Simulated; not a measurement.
# In23As24: geometry relaxation (part 1 of 4)

- system: In23As24 (defect cell, 47 atoms in the cell)
- method: DFT PBE, scalar-relativistic, plane waves, PAW, spin-polarised

The structure derives from a Materials Project entry.

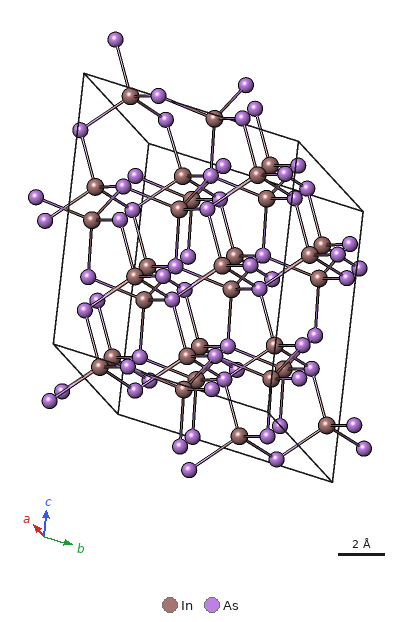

Figure 1. The input geometry (ball-and-stick view of the cell of the calculation, seen at an oblique angle; bonded neighbours outside the cell are drawn too). An atom can appear more than once, as a periodic image. Near neighbours in the periodic cell (some may lie outside the picture): In has 4 As at 2.56 to 2.72 Å; As has 3 In at 2.56 to 2.72 Å; As has 4 In at 2.64 to 2.65 Å.

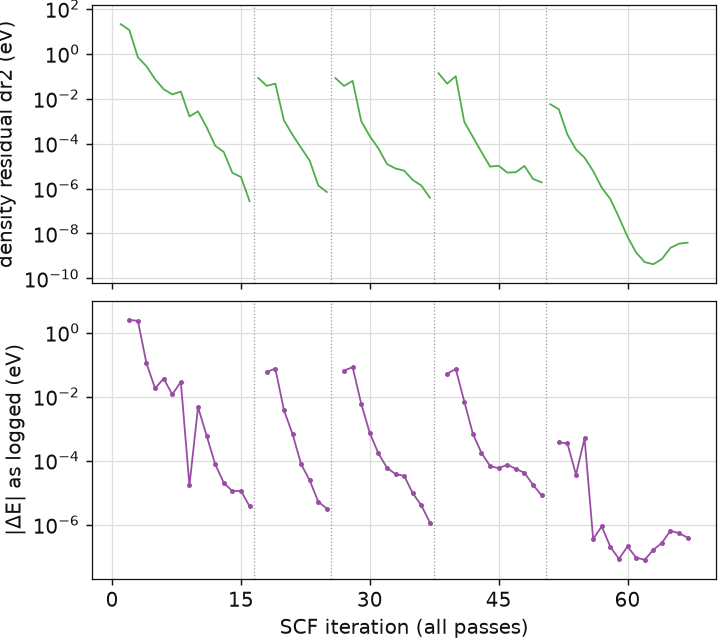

Figure 2. Convergence of the self-consistent field: density residual dr2 and size of the energy change against the SCF iteration. The dotted lines part the SCF passes of the relaxation: geometry steps, rejected trials and re-solves on a re-selected basis. The 5 passes take 9 to 17 iterations each, 67 in all.

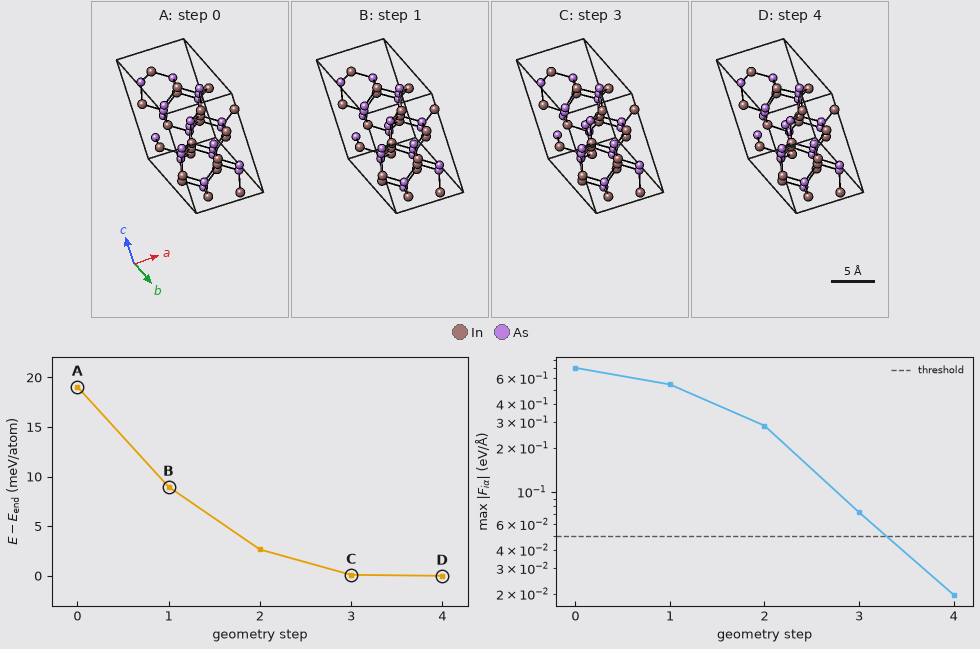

Figure 3. Frames of the relaxation (ball-and-stick view of the cell of the calculation (origin shifted), seen at an oblique angle) above the curves, on which the letters mark them (the first geometry is step 0 here and step 1 in the log).

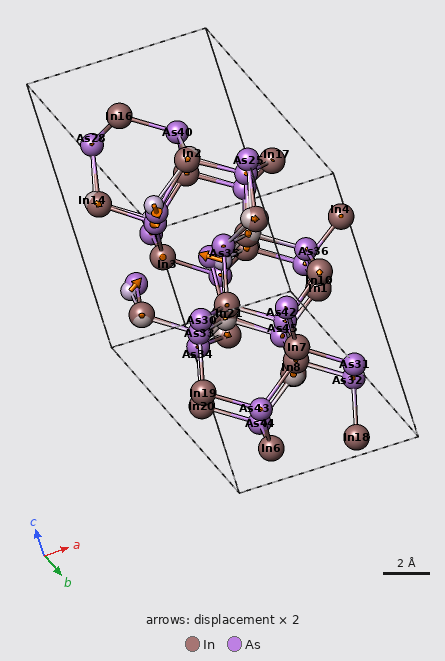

Figure 4. Start (faint) and end (solid) with the displacements as orange arrows, magnified 2 times (ball-and-stick view of the cell of the calculation (origin shifted), seen at an oblique angle). The largest move is that of As24, 0.58 Å. Largest moves by element: As 0.58 Å, In 0.20 Å. The cell stays as it was. Among the contacts that change: In12–As24 2.561 → 2.674 Å, In12–As26 2.644 → 2.701 Å, In14–As38 2.615 → 2.668 Å, In11–As37 2.636 → 2.686 Å. Among the angles that change: As24–In15–As39 108.8° → 123.4°, In12–As24–In22 112.0° → 97.7°, As24–In12–As36 110.0° → 123.7°. The energy falls by 19.1 meV per atom in 4 geometry steps. The largest force component goes from 0.71 to 0.02 eV/Å. (Atoms are counted from 1 in the order of the input.)

The input that produced these results follows, with the program's output.

## Input
```yaml
crystal:
  lattice:
    - [-6.4671, 3.733782, 7.088786]
    - [6.4671, -3.733782, 7.088786]
    - [6.4671, 11.201345, -7.088785]
  atoms:
    - { symbol: In, position: [0.916961, 0.583627, 0.0] }
    - { symbol: In, position: [0.750294, 0.91696, 0.166667] }
    - { symbol: In, position: [0.250294, 0.41696, 0.166667] }
    - { symbol: In, position: [0.083628, 0.750294, 0.333333] }
    - { symbol: In, position: [0.583628, 0.250294, 0.333333] }
    - { symbol: In, position: [0.416961, 0.583627, 0.5] }
    - { symbol: In, position: [0.916961, 0.083627, 0.5] }
    - { symbol: In, position: [0.750294, 0.41696, 0.666667] }
    - { symbol: In, position: [0.250294, 0.91696, 0.666667] }
    - { symbol: In, position: [0.083628, 0.250294, 0.833333] }
    - { symbol: In, position: [0.583628, 0.750294, 0.833333] }
    - { symbol: In, position: [0.833627, 0.166961, 0.0] }
    - { symbol: In, position: [0.333627, 0.666961, 0.0] }
    - { symbol: In, position: [0.16696, 0.000294, 0.166667] }
    - { symbol: In, position: [0.66696, 0.500294, 0.166667] }
    - { symbol: In, position: [0.500294, 0.833628, 0.333333] }
    - { symbol: In, position: [0.000294, 0.333628, 0.333333] }
    - { symbol: In, position: [0.833627, 0.666961, 0.5] }
    - { symbol: In, position: [0.333627, 0.166961, 0.5] }
    - { symbol: In, position: [0.16696, 0.500294, 0.666667] }
    - { symbol: In, position: [0.66696, 0.000294, 0.666667] }
    - { symbol: In, position: [0.500294, 0.333628, 0.833333] }
    - { symbol: In, position: [0.000294, 0.833628, 0.833333] }
    - { symbol: As, position: [0.6086219553, 0.2640502039, -0.0040829768], spin: 0.5 }
    - { symbol: As, position: [0.104123, 0.770789, 0.0] }
    - { symbol: As, position: [0.937456, 0.104122, 0.166667] }
    - { symbol: As, position: [0.437456, 0.604122, 0.166667] }
    - { symbol: As, position: [0.27079, 0.937456, 0.333333] }
    - { symbol: As, position: [0.77079, 0.437456, 0.333333] }
    - { symbol: As, position: [0.604123, 0.770789, 0.5] }
    - { symbol: As, position: [0.104123, 0.270789, 0.5] }
    - { symbol: As, position: [0.937456, 0.604122, 0.666667] }
    - { symbol: As, position: [0.437456, 0.104122, 0.666667] }
    - { symbol: As, position: [0.27079, 0.437456, 0.833333] }
    - { symbol: As, position: [0.77079, 0.937456, 0.833333] }
    - { symbol: As, position: [0.020789, 0.354123, 0.0] }
    - { symbol: As, position: [0.5188645014, 0.8540177752, -0.0014775311], spin: 0.5 }
    - { symbol: As, position: [0.3514263492, 0.1839459805, 0.1659517806], spin: 0.5 }
    - { symbol: As, position: [0.854122, 0.687456, 0.166667] }
    - { symbol: As, position: [0.687456, 0.02079, 0.333333] }
    - { symbol: As, position: [0.187456, 0.52079, 0.333333] }
    - { symbol: As, position: [0.020789, 0.854123, 0.5] }
    - { symbol: As, position: [0.520789, 0.354123, 0.5] }
    - { symbol: As, position: [0.354122, 0.687456, 0.666667] }
    - { symbol: As, position: [0.854122, 0.187456, 0.666667] }
    - { symbol: As, position: [0.687456, 0.52079, 0.833333] }
    - { symbol: As, position: [0.1919371457, 0.0198622356, 0.8351438005], spin: 0.5 }
magnetization:
  spin_polarized: true
basis:
  ecutwfc: 420
  fft_grid_basis: typed
kpoints:
  mp_grid: { grid: [1, 1, 1] }
hamiltonian:
  xc: pbe
  pseudopotentials: { kind: paw }
scf:
  occupations: { method: gaussian, width: 0.05 }
output:
  forces: true
  stress: false
  eigenvalues: false
  bader: false
  write_density: false
  volumetric_format: npy
  populations: true
relax:
  adjacent_minimum: "off"
  max_steps: 30
  f_tol: 0.05
```

Command:
```bash
dft run input.yaml --threads 8 --pin off --max-ram 16384MiB --backend cpu --events-out ev --progress --plain --runs-dir out
```

## Log
```
settings of this run that can trade accuracy for cost: output.eigenvalues: false. Do not mix this run's numbers with those of runs without the same settings; the input reference describes each key
Engine: dft, aarch64-unknown-linux-gnu
Pseudopotentials: kind: paw
Pseudopotential: In, paw, valence charge 13, recommended cutoff 420 eV (normal), In.paw
Pseudopotential: As, paw, valence charge 15, recommended cutoff 420 eV (normal), As.paw
Functional definition: PBE
  parameter kappa = 0.804
  parameter beta = 0.06672455060314922
  exchange = pbe_x(kappa = kappa, mu = beta*pi^2/3)
  correlation = pbe_c(beta = beta)
Crystal: 47 atoms, lattice volume = 1369.369 Å³
Basis set: ecut = 420 eV, 26801 PW (Γ), exchange–correlation on 144×144×200 points (8 copies of the dense FFT grid, shifted against one another)
Bands: 397, of which v1, the nominal top of the filled ones, is band 330 counted from 1 (329 counted from 0)
Symmetry: 1 space group operations
Space group: P1 (ITA 1), of the structure as read, at distance tolerance 1.1e-4 Å
Magnetic group: BNS 1.1 (UNI 1), of the structure as read, at distance tolerance 1.1e-4 Å
k-points: 1
Non-local potential: In, projectors of the file, l = 0: 2, l = 1: 2, l = 2: 2, l = 3: 2
Non-local potential: As, projectors of the file, l = 0: 2, l = 1: 2, l = 2: 3, l = 3: 1
PAW form: soft (Blöchl's): semilocal exchange-correlation on the pseudo side does not see the compensation charge
PAW one-centre angular grid: In, 590 points (default); XC on 64 Gauss nodes
PAW one-centre angular grid: As, 590 points (default); XC on 64 Gauss nodes
Initial density: superposition of atomic densities (chi_scale 0.1, normalization cell)
Starting moments: Σ|m| = 2 μB on 4 of 47 sites
Initial wavefunctions: pseudopotential atomic-orbital guess
Functional: x = pbe(κ = 0.804, μ = 0.2195149727645171), c = pbe(β = 0.06672455060314922)
iter 1 solved again at ethr=3.10e-3 eV; its pass at ethr=3.10e-3 eV (dr2=2.04e1 eV) is discarded
SCF iter   1: F=—  HF=-245309.740517 eV  |F-HF|=—  |Δ(HF+E_count)|=         —  Δρ=1.80e-2 (↑1.80e-2 ↓1.79e-2)  dr2=2.04e1  dr2_m=1.22e0  M=0.886 μB ∫|m|=0.971 μB  β_m=0.30  ethr=3.10e-3  ⟨swp⟩=2.0  Hψ=4010  notcnv=0
preconditioner: auto → Kerker (q_TF=auto, 2.415 Å⁻¹)  [metal: Δε(μ)=0.011 eV  Ē_g=13.261 eV  σ=0.050 eV  W_gap=0.13  n_scr=316 (ndim 8)  ℏωp=20.5 eV  f_vac=0.039  D(μ)=30.68/eV (n_scr^D=192)]
spin=Collinear: Kerker preconditioning applied to the charge; magnetization (m = ρ↑ − ρ↓) channel mixes plain (no charge-response kernel on spin).
SCF iter   2: F=—  HF=-245307.238989 eV  |F-HF|=—  |Δ(HF+E_count)|=    2.50e0  Δρ=1.34e-2 (↑1.34e-2 ↓1.34e-2)  dr2=1.13e1  dr2_m=6.02e-1  M=0.883 μB ∫|m|=0.948 μB  β_m=0.30  ethr=3.10e-3  ⟨swp⟩=2.0  Hψ=906  notcnv=0
preconditioner: auto → Resta (q_TF=auto, 2.415 Å⁻¹)  ε∞=3.4  [insulator: Δε(μ)=0.071 eV  Ē_g=13.397 eV  σ=0.050 eV  W_gap=0.51  n_scr=316 (ndim 8)  ℏωp=20.5 eV  f_vac=0.043  D(μ)=34.72/eV (n_scr^D=220)  ε∞_Penn≈3.4]
spin=Collinear: Resta preconditioning applied to the charge; magnetization (m = ρ↑ − ρ↓) channel mixes plain (no charge-response kernel on spin).
SCF iter   3: F=—  HF=-245304.939788 eV  |F-HF|=—  |Δ(HF+E_count)|=    2.30e0  Δρ=5.97e-3 (↑5.62e-3 ↓5.97e-3)  dr2=6.87e-1  dr2_m=3.02e-1  M=0.466 μB ∫|m|=0.642 μB  β_m=0.30  ethr=1.71e-3  ⟨swp⟩=5.0  Hψ=1464  notcnv=0
SCF iter   4: F=—  HF=-245304.830710 eV  |F-HF|=—  |Δ(HF+E_count)|=   1.09e-1  Δρ=4.17e-3 (↑3.78e-3 ↓4.17e-3)  dr2=2.76e-1  dr2_m=1.49e-1  M=0.655 μB ∫|m|=0.747 μB  β_m=0.30  ethr=1.04e-4  ⟨swp⟩=2.0  Hψ=1461  notcnv=0  defer=46
SCF iter   5: F=—  HF=-245304.848790 eV  |F-HF|=—  |Δ(HF+E_count)|=   1.81e-2  Δρ=2.82e-3 (↑2.52e-3 ↓2.82e-3)  dr2=7.31e-2  dr2_m=7.39e-2  M=0.711 μB ∫|m|=0.792 μB  β_m=0.30  ethr=4.19e-5  ⟨swp⟩=2.0  Hψ=1292  notcnv=0  defer=46
SCF iter   6: F=—  HF=-245304.885347 eV  |F-HF|=—  |Δ(HF+E_count)|=   3.66e-2  Δρ=1.90e-3 (↑1.84e-3 ↓1.90e-3)  dr2=2.63e-2  dr2_m=3.73e-2  M=0.714 μB ∫|m|=0.807 μB  β_m=0.30  ethr=1.11e-5  ⟨swp⟩=2.0  Hψ=777  notcnv=0  defer=46
Mixer restart at iter 6: flushing history
spin-set hold released at iteration 6 (site moments contracting): the magnetisation degrees of freedom join the quasi-Newton model from the next iteration; the mixer history was flushed
SCF iter   7: F=—  HF=-245304.897039 eV  |F-HF|=—  |Δ(HF+E_count)|=   1.17e-2  Δρ=1.37e-3 (↑1.31e-3 ↓1.37e-3)  dr2=1.54e-2  dr2_m=1.89e-2  M=0.766 μB ∫|m|=0.855 μB  β_m=0.65  ethr=3.98e-6  ⟨swp⟩=1.5  Hψ=690  notcnv=0  defer=46
SCF iter   8: F=—  HF=-245304.925696 eV  |F-HF|=—  |Δ(HF+E_count)|=   2.87e-2  Δρ=5.03e-4 (↑5.03e-4 ↓2.12e-4)  dr2=2.06e-2  dr2_m=7.92e-4  M=0.895 μB ∫|m|=1.005 μB  β_m=0.56  ethr=2.34e-6  ⟨swp⟩=2.0  Hψ=1131  notcnv=0  defer=46
SCF iter   9: F=—  HF=-245304.925679 eV  |F-HF|=—  |Δ(HF+E_count)|=   1.67e-5  Δρ=2.52e-4 (↑2.42e-4 ↓2.52e-4)  dr2=1.61e-3  dr2_m=6.24e-4  M=0.915 μB ∫|m|=1.020 μB  β_m=0.78  ethr=2.34e-6  ⟨swp⟩=2.0  Hψ=1253  notcnv=0  defer=118
SCF iter  10: F=—  HF=-245304.930371 eV  |F-HF|=—  |Δ(HF+E_count)|=   4.69e-3  Δρ=1.66e-4 (↑1.28e-4 ↓1.66e-4)  dr2=2.72e-3  dr2_m=1.81e-4  M=0.942 μB ∫|m|=1.062 μB  β_m=0.78  ethr=2.44e-7  ⟨swp⟩=2.5  Hψ=1135  notcnv=0  defer=118
SCF iter  11: F=—  HF=-245304.930976 eV  |F-HF|=—  |Δ(HF+E_count)|=   6.04e-4  Δρ=6.50e-5 (↑6.50e-5 ↓6.14e-5)  dr2=5.39e-4  dr2_m=3.09e-5  M=0.948 μB ∫|m|=1.076 μB  β_m=0.71  ethr=2.44e-7  ⟨swp⟩=2.0  Hψ=1128  notcnv=0  defer=118
SCF iter  12: F=—  HF=-245304.931052 eV  |F-HF|=—  |Δ(HF+E_count)|=   7.67e-5  Δρ=3.87e-5 (↑2.67e-5 ↓3.87e-5)  dr2=8.03e-5  dr2_m=9.80e-6  M=0.945 μB ∫|m|=1.075 μB  β_m=0.72  ethr=8.18e-8  ⟨swp⟩=2.0  Hψ=998  notcnv=0  defer=118
SCF iter  13: F=—  HF=-245304.931073 eV  |F-HF|=—  |Δ(HF+E_count)|=   2.03e-5  Δρ=2.66e-5 (↑2.66e-5 ↓2.17e-5)  dr2=4.20e-5  dr2_m=5.35e-6  M=0.945 μB ∫|m|=1.074 μB  β_m=0.70  ethr=9.48e-9  ⟨swp⟩=3.0  Hψ=2050  notcnv=0
SCF iter  14: F=—  HF=-245304.931084 eV  |F-HF|=—  |Δ(HF+E_count)|=   1.11e-5  Δρ=1.67e-5 (↑1.67e-5 ↓1.52e-5)  dr2=5.00e-6  dr2_m=2.91e-6  M=0.943 μB ∫|m|=1.070 μB  β_m=0.84  ethr=6.37e-9  ⟨swp⟩=3.0  Hψ=2051  notcnv=0
SCF iter  15: F=—  HF=-245304.931095 eV  |F-HF|=—  |Δ(HF+E_count)|=   1.14e-5  Δρ=1.05e-5 (↑1.05e-5 ↓8.57e-6)  dr2=3.26e-6  dr2_m=9.12e-7  M=0.940 μB ∫|m|=1.067 μB  β_m=0.77  ethr=7.59e-10  ⟨swp⟩=3.0  Hψ=2050  notcnv=0
SCF iter  16: F=-245304.931099 eV  HF=-245304.931099 eV  |F-HF|=4.23e-8  |Δ(HF+E_count)|=   3.75e-6  Δρ=4.05e-6 (↑4.05e-6 ↓3.55e-6)  dr2=2.76e-7  dr2_m=1.70e-7  M=0.938 μB ∫|m|=1.065 μB  ethr=4.94e-10  ⟨swp⟩=3.0  Hψ=1609  notcnv=0
SCF 1 converged in 16 iterations: F = -245304.931099 eV  dr2 = 2.76e-7
  greatest PAW one-centre occupation: 0.999 electrons in one spin orbital (limit 2), on the As atom at site 23 (counted from 0), in its partial waves of l = 2
relax step   1: F+E_penalty+E_count = -245304.93109891 eV  Δ(F+E_penalty+E_count) = +0.000e0 eV  max|allowed force component| = 7.068e-1 eV/Å  Δτ_max = 0.0000 Å  (16 SCF iters, dr2 threshold 6.25e-5 eV, accepted)
Initial density: handed on by an earlier stage of this run
Starting moments: Σ|m| = 2 μB on 4 of 47 sites; this step starts from the density that it was given
Initial wavefunctions: those handed on with the density
iter 1 solved again at ethr=1.25e-5 eV; its pass at ethr=3.10e-3 eV (dr2=8.22e-2 eV) is discarded
```

The run behind this (47 atoms in its input) took 2.1 min of wall time on 8 threads of Arm Neoverse V2, with a peak memory of 3 GiB. The host was shared with other jobs. The program was a development build.
